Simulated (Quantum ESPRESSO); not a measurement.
# Band structure of SrCl₂

SrCl₂, cubic, space group Fm3̄m (No. 225), a = 6.977 Å. The bands below were calculated in Quantum ESPRESSO with the PBE functional and spin–orbit coupling (a plane-wave cutoff of 762 eV). Dots are the computed points. Zero is the top of the valence band.

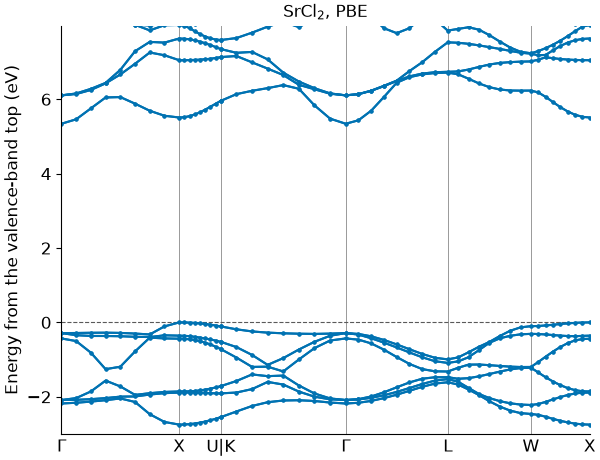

Along this path the valence-band top lies at X and the conduction-band bottom at Γ. The gap between them is 5.34 eV and indirect; the smallest vertical gap is 5.51 eV, at X. The top valence bands (6 of them) reach down to −2.7 eV. Gaps from PBE tend to fall short of measured ones, often by a third or more.

Wall times in the study that this comes from, which may hold more runs than are used here (Quantum ESPRESSO's pw.x, PBE, spin-orbit, SrCl2, 3 atoms, cutoff 56 Ry), all on 4 MPI ranks of Arm Neoverse V2, shared host:

| run | k-mesh | wall time |
| --- | --- | --- |
| SCF | 6×6×6 | 25 s |
| bands at fixed density | – | 29 s |

Each time is that of one step. Some steps read the files of earlier runs, which need not all be listed here.

[This study's Quantum ESPRESSO runs used version 7.5.]
